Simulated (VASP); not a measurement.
## Single-point calculation, with input and output: AlN (part 1 of 2)

- system: AlN (32 atoms in the cell)
- method: Kohn-Sham DFT of a periodic cell, LDA, VASP PAW LDA potentials, recommended, no spin polarisation (VASP 6.6.1)

The structure derives from an entry of the Crystallography Open Database. It belongs to a series of runs on one base structure; here: grid = ENCUT=350 dk=0.45 cell=2x2x2 ISMEAR=0 SIGMA=0.05 LREAL=Auto EDIFF=1e-06.

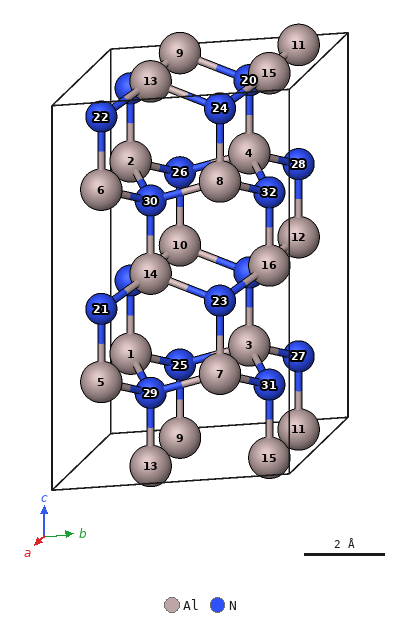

Fig. 1: The input geometry (ball-and-stick view of the cell of the calculation, seen slightly off an axis; atoms are numbered from 1 in the order of the input). Near neighbours in the crystal (not all of them lie inside the picture): Al has 4 N at 1.89 Å; N has 4 Al at 1.89 Å.

### INCAR
```
SYSTEM = AlN
ALGO     = Fast           ! electronic algorithm
EDIFF    = 1E-6           ! SCF threshold, eV
ENCUT    = 350            ! plane-wave cutoff, eV
GGA      = CA             ! functional
ISIF     = 2              ! what is computed and relaxed
ISMEAR   = 0              ! smearing method
KPAR     = 2            
LASPH    = .True.         ! aspherical terms in the spheres
LCHARG   = .False.        ! write CHGCAR
LREAL    = Auto         
LWAVE    = .False.        ! write WAVECAR
NBANDS   = 74             ! bands
NCORE    = 1            
NELM     = 120            ! most SCF steps
PREC     = Accurate       ! precision mode
SIGMA    = 0.05           ! smearing width, eV
```

### KPOINTS
```
k-points
0
Gamma
  3 3 2
  0 0 0
```

### POSCAR
```
AlN
1.0
    6.2260000000      0.0000000000      0.0000000000
   -3.1130000000      5.3918741640      0.0000000000
    0.0000000000      0.0000000000      9.9620000000
Al N
16 16
Direct
    0.3333333334      0.1666666666      0.2500000000
    0.3333333334      0.1666666666      0.7500000000
    0.3333333334      0.6666666666      0.2500000000
    0.3333333334      0.6666666666      0.7500000000
    0.8333333333      0.1666666666      0.2500000000
    0.8333333333      0.1666666666      0.7500000000
    0.8333333333      0.6666666666      0.2500000000
    0.8333333333      0.6666666666      0.7500000000
    0.1666666666      0.3333333334      0.0000000000
    0.1666666666      0.3333333334      0.5000000000
    0.1666666666      0.8333333333      0.0000000000
    0.1666666666      0.8333333333      0.5000000000
    0.6666666666      0.3333333334      0.0000000000
    0.6666666666      0.3333333334      0.5000000000
    0.6666666666      0.8333333333      0.0000000000
    0.6666666666      0.8333333333      0.5000000000
    0.3333333334      0.1666666666      0.4400000000
    0.3333333334      0.1666666666      0.9400000000
    0.3333333334      0.6666666666      0.4400000000
    0.3333333334      0.6666666666      0.9400000000
    0.8333333333      0.1666666666      0.4400000000
    0.8333333333      0.1666666666      0.9400000000
    0.8333333333      0.6666666666      0.4400000000
    0.8333333333      0.6666666666      0.9400000000
    0.1666666666      0.3333333334      0.1900000000
    0.1666666666      0.3333333334      0.6900000000
    0.1666666666      0.8333333333      0.1900000000
    0.1666666666      0.8333333333      0.6900000000
    0.6666666666      0.3333333334      0.1900000000
    0.6666666666      0.3333333334      0.6900000000
    0.6666666666      0.8333333333      0.1900000000
    0.6666666666      0.8333333333      0.6900000000
```

Run on 4 threads of Intel Xeon (Granite Rapids), 64 GiB of memory available, shared host.

Launched with:
```bash
cat potpaw_LDA.64/Al/POTCAR potpaw_LDA.64/N/POTCAR > POTCAR
mpirun -np 4 vasp_std > vasp.out
```

### OSZICAR
```
N       E                     dE             d eps       ncg     rms          rms(c)
DAV:   1     0.454165028661E+03    0.45417E+03   -0.48448E+04   888   0.114E+03
DAV:   2    -0.253837166095E+03   -0.70800E+03   -0.69107E+03  1154   0.255E+02
DAV:   3    -0.300545062944E+03   -0.46708E+02   -0.46503E+02   996   0.745E+01
DAV:   4    -0.301333530716E+03   -0.78847E+00   -0.78660E+00  1064   0.988E+00
DAV:   5    -0.301350317084E+03   -0.16786E-01   -0.16773E-01  1000   0.137E+00    0.339E+01
RMM:   6    -0.262492533598E+03    0.38858E+02   -0.17304E+02   937   0.374E+01    0.126E+01
RMM:   7    -0.262818630984E+03   -0.32610E+00   -0.17775E+01   970   0.115E+01    0.836E+00
RMM:   8    -0.262456398084E+03    0.36223E+00   -0.18491E+00   987   0.491E+00    0.625E-01
RMM:   9    -0.262500671460E+03   -0.44273E-01   -0.46122E-01  1020   0.179E+00    0.616E-01
RMM:  10    -0.262508608644E+03   -0.79372E-02   -0.81380E-02  1049   0.770E-01    0.770E-01
RMM:  11    -0.262528440903E+03   -0.19832E-01   -0.99872E-02  1006   0.811E-01    0.105E+00
RMM:  12    -0.262518593319E+03    0.98476E-02   -0.10544E-02  1002   0.318E-01    0.741E-01
RMM:  13    -0.262516510822E+03    0.20825E-02   -0.29141E-03  1008   0.174E-01    0.657E-01
RMM:  14    -0.262515408288E+03    0.11025E-02   -0.69279E-04  1014   0.775E-02    0.584E-01
RMM:  15    -0.262512431107E+03    0.29772E-02   -0.38706E-03  1142   0.169E-01    0.420E-01
RMM:  16    -0.262511168363E+03    0.12627E-02   -0.13568E-03  1007   0.104E-01    0.320E-01
RMM:  17    -0.262510221960E+03    0.94640E-03   -0.16620E-03  1011   0.111E-01    0.185E-01
RMM:  18    -0.262509860553E+03    0.36141E-03   -0.96415E-04  1007   0.864E-02    0.914E-02
RMM:  19    -0.262509757659E+03    0.10289E-03   -0.46123E-04  1010   0.604E-02    0.319E-02
RMM:  20    -0.262509752506E+03    0.51535E-05   -0.12813E-04  1031   0.334E-02    0.120E-02
RMM:  21    -0.262509754756E+03   -0.22499E-05   -0.49757E-05   996   0.190E-02    0.194E-03
RMM:  22    -0.262509755326E+03   -0.57042E-06   -0.65866E-06   833   0.753E-03
   1 F= -.26250976E+03 E0= -.26250976E+03  d E =-.128410E-10
```

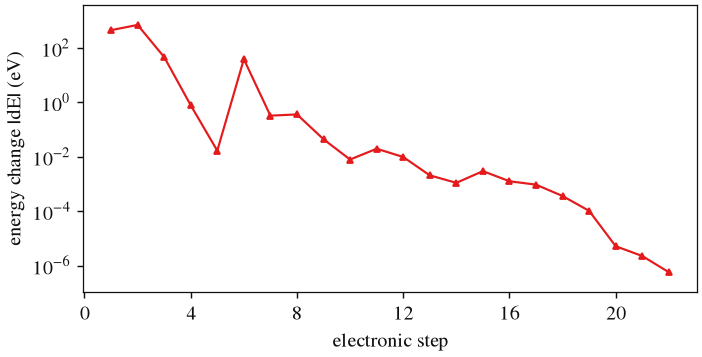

Fig. 2: Convergence of the self-consistent field: energy change |dE| against the electronic step. It takes 22 electronic steps. The density is held fixed in the first few steps, and dE rises again when its update begins.

### Parts of OUTCAR
```
SYSTEM = AlN
   EDIFF = 1E-6
   ENCUT = 350
   GGA = CA
   ISIF = 2
   ISMEAR = 0
   LASPH = .True.
   LREAL = Auto
   NELM = 120
   PREC = Accurate

 Found      6 irreducible k-points:

 Following reciprocal coordinates:
            Coordinates               Weight
  0.000000  0.000000  0.000000      1.000000
  0.333333  0.000000  0.000000      6.000000
  0.333333  0.333333  0.000000      2.000000
  0.000000  0.000000  0.500000      1.000000
  0.333333  0.000000  0.500000      6.000000
  0.333333  0.333333  0.500000      2.000000
   k-points           NKPTS =      6   k-points in BZ     NKDIM =      6   number of bands    NBANDS=     74
   number of dos      NEDOS =    301   number of ions     NIONS =     32
   total plane-waves  NPLWV = 102400
   dimension x,y,z NGX =    40 NGY =   40 NGZ =   64
   dimension x,y,z NGXF=    80 NGYF=   80 NGZF=  128
   ions per type =              16  16
   NGX,Y,Z   is equivalent  to a cutoff of  10.68, 10.68, 10.68 a.u.
   NGXF,Y,Z  is equivalent  to a cutoff of  21.36, 21.36, 21.36 a.u.
 SYSTEM =  AlN
   PREC   = accura    normal or accurate (medium, high low for compatibility)
   ISTART =      0    job   : 0-new  1-cont  2-samecut
   ICHARG =      2    charge: 1-file 2-atom 10-const
   ISPIN  =      1    spin polarized calculation?
   LNONCOLLINEAR =      F non collinear calculations
   LSORBIT =      F    spin-orbit coupling
   LASPH  =      T    aspherical Exc in radial PAW
   ENCUT  =  350.0 eV  25.72 Ry    5.07 a.u.   9.50  9.50 15.20*2*pi/ulx,y,z
   NELM   =    120;   NELMIN=  2; NELMDL= -5     # of ELM steps
   EDIFF  = 0.1E-05   stopping-criterion for ELM
   LREAL  =      T    real-space projection
   EDIFFG = 0.1E-04   stopping-criterion for IOM
   NSW    =      0    number of steps for IOM
   IBRION =     -1    ionic relax: 0-MD 1-quasi-New 2-CG
   NFREE  =      0    steps in history (QN), initial steepest desc. (CG)
   ISIF   =      2    stress and relaxation
   ISYM   =      2    0-nonsym 1-usesym 2-fastsym
   POTIM  = 0.5000    time-step for ionic-motion
   TEBEG  =    0.0;   TEEND  =   0.0 temperature during run
   PSTRESS=    0.0 pullay stress
   NELECT =     128.0000    total number of electrons
   NUPDOWN=      -1.0000    fix difference up-down
   EMIN   =  10.00;   EMAX   =-10.00  energy-range for DOS
   EFERMI =   0.00;   METHOD = LEGACY
   ISMEAR =     0;   SIGMA  =   0.05  broadening in eV -4-tet -1-fermi 0-gaus
   EFERMI_NEDOS =   21; number of points for ismear=-14 and -15
   IALGO  =     68    algorithm
   IMIX   =      4    mixing-type and parameters
     AMIX     =   0.40;   BMIX     =  1.00
     AMIX_MAG =   1.60;   BMIX_MAG =  1.00
  volume/ion in A,a.u.               =      10.45        70.52
  Fermi-wavevector in a.u.,A,eV,Ry     =   1.188629  2.246183 19.222843  1.412839
  Thomas-Fermi vector in A             =   2.324754
   LORBIT       =      0    0 simple, 1 ext, 2 COOP (PROOUT), +10 PAW based schemes
   GGA     = CA    functional components
   LHFCALC =     F    Hartree Fock is set to
   AEXX    =    0.0000 exact exchange contribution
   IVDW    =     0    specifies the selected vdW correction
   LEPSILON=     F    determine dielectric tensor
   LRPA    =     F    only Hartree local field effects (RPA)
 non-spin polarized calculation
 RMM-DIIS sequential band-by-band and
 Gauss-broadening in eV      SIGMA  =   0.05
  energy-cutoff  :      350.00
  volume of cell :      334.42
 maximum number of plane-waves:      4998
 NGX is ok and might be reduce to    40
   NGX = 19   NGY = 19   NGZ = 31

 number of electron     127.9999988 magnetization

 Free energy of the ion-electron system (eV)
  ---------------------------------------------------
  ext. energy  EPLUGINS =         0.00000000
  ---------------------------------------------------
  free energy    TOTEN  =      -262.50975533 eV

  energy without entropy =     -262.50975533  energy(sigma->0) =     -262.50975533

 E-fermi :   6.0707     XC(G=0): -11.2426     alpha+bet :-15.8758

 val. band max:        5.8549305260   @ k =   0.0000   0.0000   0.0000
 cond. band min:      10.0760881929   @ k =   0.0000   0.0000   0.0000
 fundamental gap:      4.2211576669
 Fermi energy:         6.0706844960

 k-point     1 :       0.0000    0.0000    0.0000
  band No.  band energies     occupation
      1      -9.1677      2.00000
      2      -8.2611      2.00000
      3      -8.2611      2.00000
      4      -7.1480      2.00000
      5      -7.1480      2.00000
      6      -7.1480      2.00000
      7      -6.9539      2.00000
      8      -6.7608      2.00000
      9      -6.7608      2.00000
     10      -6.7608      2.00000
     11      -6.7608      2.00000
     12      -6.7608      2.00000
     13      -6.7608      2.00000
     14      -6.4308      2.00000
     15      -6.4308      2.00000
     16      -6.4308      2.00000
     17      -0.1596      2.00000
     18       0.2358      2.00000
     19       0.2358      2.00000
     20       0.2358      2.00000
     21       0.2358      2.00000
     22       0.2358      2.00000
     23       0.2358      2.00000
     24       0.3949      2.00000
     25       0.3949      2.00000
     26       0.3949      2.00000
     27       1.6988      2.00000
     28       1.6988      2.00000
     29       1.6988      2.00000
     30       2.4952      2.00000
     31       2.4952      2.00000
     32       2.4952      2.00000
     33       2.5331      2.00000
     34       2.5331      2.00000
     35       3.7856      2.00000
     36       3.7856      2.00000
     37       3.7856      2.00000
     38       4.0636      2.00000
     39       4.0636      2.00000
     40       4.0636      2.00000
     41       4.4074      2.00000
     42       4.4074      2.00000
     43       4.4074      2.00000
     44       4.4074      2.00000
     45       4.4074      2.00000
     46       4.4074      2.00000
     47       4.4980      2.00000
     48       4.4980      2.00000
     49       4.4980      2.00000
     50       4.4980      2.00000
     51       4.4980      2.00000
     52       4.4980      2.00000
     53       5.0328      2.00000
     54       5.0328      2.00000
     55       5.1994      2.00000
     56       5.1994      2.00000
     57       5.1994      2.00000
     58       5.3334      2.00000
     59       5.3334      2.00000
     60       5.3334      2.00000
     61       5.3334      2.00000
     62       5.6744      2.00000
     63       5.6744      2.00000
     64       5.8549      2.00000
     65      10.0761      0.00000
     66      11.0634      0.00000
     67      11.0634      0.00000
     68      11.0634      0.00000
     69      11.0639      0.00000
     70      11.0646      0.00000
     71      11.0678      0.00000
     72      11.5549      0.00000
     73      12.0071      0.00000
     74      12.2286      0.00000

 k-point     2 :       0.3333    0.0000    0.0000
  band No.  band energies     occupation
      1      -8.8148      2.00000
      2      -7.9556      2.00000
      3      -7.9556      2.00000
      4      -7.8988      2.00000
      5      -7.2273      2.00000
      6      -7.2273      2.00000
      7      -7.2239      2.00000
      8      -7.2239      2.00000
      9      -6.7827      2.00000
     10      -6.7827      2.00000
     11      -6.7827      2.00000
     12      -6.7827      2.00000
     13      -6.7621      2.00000
     14      -6.4195      2.00000
     15      -6.3626      2.00000
     16      -6.3626      2.00000
     17       0.2493      2.00000
     18       0.6889      2.00000
     19       0.6889      2.00000
     20       0.6889      2.00000
     21       0.6889      2.00000
     22       0.8909      2.00000
     23       0.8909      2.00000
     24       1.1045      2.00000
     25       1.1045      2.00000
     26       1.3421      2.00000
     27       1.4121      2.00000
     28       1.9307      2.00000
     29       1.9307      2.00000
     30       2.3480      2.00000
     31       2.3480      2.00000
     32       2.3542      2.00000
     33       2.3542      2.00000
     34       2.5479      2.00000
     35       3.0715      2.00000
     36       3.0715      2.00000
     37       3.2342      2.00000
     38       3.2342      2.00000
     39       3.2342      2.00000
     40       3.2342      2.00000
     41       3.5875      2.00000
     42       4.0288      2.00000
     43       4.3067      2.00000
     44       4.3067      2.00000
     45       4.3133      2.00000
     46       4.3133      2.00000
     47       4.3916      2.00000
     48       4.4334      2.00000
     49       4.4334      2.00000
     50       4.5502      2.00000
     51       4.5502      2.00000
     52       4.6188      2.00000
     53       4.6188      2.00000
     54       4.6259      2.00000
     55       4.8753      2.00000
     56       4.8753      2.00000
     57       4.8753      2.00000
     58       4.8753      2.00000
     59       4.9790      2.00000
     60       5.0829      2.00000
     61       5.0829      2.00000
     62       5.3464      2.00000
     63       5.5989      2.00000
     64       5.6811      2.00000
     65      11.3336      0.00000
     66      11.5005      0.00000
     67      11.5062      0.00000
     68      11.6754      0.00000
     69      11.6819      0.00000
     70      11.9847      0.00000
     71      12.0083      0.00000
     72      12.0090      0.00000
     73      12.0144      0.00000
     74      12.6878      0.00000

 k-point     3 :       0.3333    0.3333    0.0000
  band No.  band energies     occupation
      1      -8.1739      2.00000
      2      -8.1739      2.00000
      3      -8.1739      2.00000
      4      -7.4299      2.00000
      5      -7.4299      2.00000
      6      -7.4299      2.00000
      7      -7.4299      2.00000
      8      -7.4299      2.00000
      9      -7.4299      2.00000
     10      -6.5980      2.00000
     11      -6.5980      2.00000
     12      -6.5476      2.00000
     13      -6.5476      2.00000
     14      -6.4867      2.00000
     15      -6.4867      2.00000
     16      -6.4867      2.00000
     17       1.0019      2.00000
     18       1.0019      2.00000
     19       1.0273      2.00000
     20       1.0391      2.00000
     21       1.0391      2.00000
     22       1.0391      2.00000
     23       1.6547      2.00000
     24       1.6547      2.00000
     25       1.6547      2.00000
     26       1.6547      2.00000
     27       1.6547      2.00000
     28       1.6547      2.00000
     29       1.9886      2.00000
     30       1.9886      2.00000
     31       2.0708      2.00000
     32       2.0708      2.00000
     33       2.4724      2.00000
     34       2.4724      2.00000
     35       2.4724      2.00000
     36       2.4931      2.00000
     37       2.4931      2.00000
     38       2.4931      2.00000
     39       3.4155      2.00000
     40       3.4539      2.00000
     41       3.4539      2.00000
     42       4.0347      2.00000
     43       4.0347      2.00000
     44       4.0347      2.00000
     45       4.0347      2.00000
     46       4.0347      2.00000
     47       4.0347      2.00000
     48       4.1824      2.00000
     49       4.1824      2.00000
     50       4.1824      2.00000
     51       4.6539      2.00000
     52       4.6539      2.00000
     53       4.6539      2.00000
     54       4.6539      2.00000
     55       4.6539      2.00000
     56       4.6539      2.00000
     57       4.9874      2.00000
     58       4.9874      2.00000
     59       4.9874      2.00000
     60       5.0701      2.00000
     61       5.0701      2.00000
     62       5.2607      2.00000
     63       5.2607      2.00000
     64       5.2607      2.00000
     65      10.7694      0.00000
     66      12.4945      0.00000
     67      12.4945      0.00000
     68      12.4946      0.00000
     69      12.4947      0.00000
     70      12.4951      0.00000
     71      12.4973      0.00000
     72      12.6470      0.00000
     73      12.6470      0.00000
```
